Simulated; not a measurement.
# H2O+ (SMILES [OH2+]) at UCCSD(T)/6-31G(d) (spherical functions)

Aim: the energy change on altering one bond length of H2O+ at UCCSD(T)/6-31G* (spherical functions), from 2 runs. 

The results are computed with an electronic-structure code.

6 further runs of the same task are left out: 2 that didn't finish, 4 set aside as unsound or not needed.

**What is known from experiment.**

Rovibronic levels of the Ã⁺ state were measured by PFI-ZEKE photoelectron spectroscopy on a supersonic beam of water in rare gas [1]. Relative to the ground level of the cation, and with linear-molecule bending labels, the term values include 12493.9 ± 1.1 cm⁻¹ for an N = 1 level of Π(060), 13408.8 ± 1.1 cm⁻¹ for the 0₀₀ level of Σ(070) and 14334.4 ± 1.1 cm⁻¹ for the 1₁₁ level of Π(080), F₁ component [1]. These three agree within 1 cm⁻¹ with earlier experimental values tabulated in the same paper [1]. A level at 9920.5 ± 1.1 cm⁻¹ is assigned tentatively to 1₀₁ of Σ(030), from the only line observed and by analogy with Σ(070) [1]. All four levels contain several quanta of bending, so none of them gives the separation of the two potential minima; the matching calculation is one of rovibronic levels with Renner–Teller coupling, not a difference of static energies.

The geometry was retrieved by laser-induced electron diffraction (FT-LIED) on isolated molecules in a 3.2 µm laser field [2]. At 3.4 V/Å, Gaussian fits to the Fourier spectrum give an O–H distance of 1.24 ± 0.08 Å and an H–H distance of 2.04 ± 0.08 Å, from which the H–O–H angle is 111 ± 7° [2]. At 2.5, 3.1 and 3.8 V/Å the O–H distances are 1.14, 1.21 and 1.35 Å, with angles of 115, 117 and 109° [2]. The retrieved bond length rises with field, though the steps between neighbouring fields are comparable with the uncertainty quoted at 3.4 V/Å; the angles differ by little more than the uncertainty quoted at 3.4 V/Å. These are structures of the field-dressed cation: the usual field-free bond length is about 1.0 Å, so a calculation without the field should give a distinctly shorter bond.

Sources

[1] "High-resolution photoelectron-spectroscopic investigation of the H$_2$O$^+$ cation in its ${\mathrm {\tilde A^+}}$ electronic state" (2017, arXiv:1705.00974)
[2] "Imaging an isolated water molecule using a single electron wave packet" (2019, arXiv:1906.06998)

The runs below aren't set against these values.

### Step 1. The system as given

H2O+ has 3 atoms, charge +1, and is taken as a doublet. As SMILES, `[OH2+]`. Geometry: relaxed at GFN2-xTB.

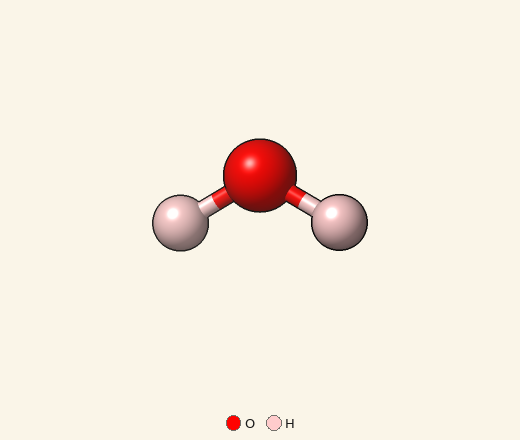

The structure, seen from a chosen angle (oxygen red, hydrogen pink).

### Step 2. A single-point energy at UCCSD(T)/6-31G(d) (spherical functions)

Input file input.yaml:

```yaml
crystal:
  periodic: [false, false, false]
  atoms:
    - {symbol: O, position_ang: [-0.257730, 0.170410, -0.119700]}
    - {symbol: H, position_ang: [0.490020, 0.658280, 0.340630]}
    - {symbol: H, position_ang: [-0.232290, -0.828700, -0.220940]}
basis:
  gaussian: {orbitals: 6-31G_st_-spherical.json}
total_charge: 1
magnetization: {spin_polarized: true, initial_magnetization: 1}
correlation: {method: ccsd_t, frozen_orbitals: {H: 0, O: 1}}
accuracy: high
scf: {omitted_lower_state_checks: [cluster_reference, increment]}
```

The basis set 6-31G* is read from a file made from the Basis Set Exchange's data (not shown).

On the command line:

```
dft run input.yaml --threads 1 --pin off --max-ram 2610MiB --events-out events.jsonl --progress --plain --runs-dir runs
```

The log of the run (excerpt; [...] marks lines left out):

```text
Warning: RAYON_NUM_THREADS=1 ignored (pool sized by the plan → 1); use --threads N
Functional definition: HF
  name "HF"
[...]
300 factors; integrals over basis functions are off by at most 3.5e-9 eV
[...]
mean field -2057.49192469 eV, -75.6114336143 hartree, gradient 1.7e-8 eV, S^2 0.757618; 2 other end points of the search recorded, 0 dependent functions left out
1 core orbitals not correlated: weight in the atoms' cores, before any rotation towards them, 1.000 or more for the frozen orbitals, at most 0.000 for the correlated occupied ones
reference -2057.49192469 eV, -75.6114336143 hartree; 4, 3 occupied and 13, 14 virtual orbitals, 300 factors
second order -3.74908605 eV of doubles, -0.00000000 eV of singles
cycle   1  -4.06804168 eV  change   -3.2e-1 eV  update   3.3e-2
[...]
cycle  19  -4.20046746 eV  change  -3.0e-10 eV  update  4.4e-10
perturbative correction -0.03938566 eV, -0.0014473963 hartree
Total energy: -2061.73177782 eV, -75.7672453427 hartree
Checks for a lower state left out: cluster_reference, increment
```

Wall time 0.24 s (1 thread of Arm Neoverse V2, shared host).

### Step 3. The distorted shape at the same level

Input file molecule.yaml:

```yaml
crystal:
  periodic: [false, false, false]
  atoms:
    - {symbol: O, position_ang: [-0.444635, 0.048464, -0.234762]}
    - {symbol: H, position_ang: [0.490020, 0.658280, 0.340630]}
    - {symbol: H, position_ang: [-0.419195, -0.950646, -0.336002]}
basis:
  gaussian: {orbitals: 6-31G_st_-spherical.json}
total_charge: 1
magnetization: {spin_polarized: true, initial_magnetization: 1}
correlation: {method: ccsd_t, frozen_orbitals: {H: 0, O: 1}}
accuracy: high
scf: {omitted_lower_state_checks: [cluster_reference, increment]}
```

The basis set 6-31G* is read from a file made from the Basis Set Exchange's data (not shown).

On the command line:

```
dft run molecule.yaml --threads 1 --pin off --max-ram 2610MiB --events-out events.jsonl --progress --plain --runs-dir runs
```

The log of the run (excerpt; [...] marks lines left out):

```text
Warning: RAYON_NUM_THREADS=1 ignored (pool sized by the plan → 1); use --threads N
Functional definition: HF
  name "HF"
[...]
303 factors; integrals over basis functions are off by at most 4.8e-9 eV
[...]
mean field -2056.56445316 eV, -75.5773496642 hartree, gradient 4.1e-8 eV, S^2 0.765375; 2 other end points of the search recorded, 0 dependent functions left out
1 core orbitals not correlated: weight in the atoms' cores, before any rotation towards them, 1.000 or more for the frozen orbitals, at most 0.000 for the correlated occupied ones
reference -2056.56445316 eV, -75.5773496642 hartree; 4, 3 occupied and 13, 14 virtual orbitals, 303 factors
second order -3.94367361 eV of doubles, -0.00000000 eV of singles
cycle   1  -4.24961591 eV  change   -3.1e-1 eV  update   4.1e-2
[...]
cycle  23  -4.42149914 eV  change   4.9e-10 eV  update  4.6e-10
perturbative correction -0.05102683 eV, -0.0018752014 hartree
Total energy: -2061.03697913 eV, -75.7417119619 hartree
Checks for a lower state left out: cluster_reference, increment
```

Wall time 0.26 s (1 thread of Arm Neoverse V2, shared host).

### Step 4. Results

At UCCSD(T)/6-31G* (spherical functions), 1 core orbital frozen:

| quantity | value |
| --- | --- |
| first shape: total energy | -75.76725 Eh |
| first shape: correlation energy (1 core orbital frozen) | -155.8 mEh |
| first shape: (T) correction | -1.45 mEh |
| first shape: ⟨S²⟩ of the reference determinant | 0.758 |
| first shape: T1 diagnostic | 0.007 |
| distorted shape: total energy | -75.74171 Eh |
| distorted shape: correlation energy (1 core orbital frozen) | -164.4 mEh |
| distorted shape: (T) correction | -1.88 mEh |
| distorted shape: ⟨S²⟩ of the reference determinant | 0.765 |
| distorted shape: T1 diagnostic | 0.013 |
| energy change with the O1–H2 bond stretched from 1.005 to 1.256 Å | 0.695 eV |

In words: With the O1–H2 bond stretched from 1.005 to 1.256 Å the energy rises by 0.69 eV (67.0 kJ/mol). The first shape isn't relaxed at this level, so the change isn't measured from a minimum. The triples (first shape) make up 0.9 % of the correlation energy. The triples (distorted shape) make up 1.1 % of the correlation energy.
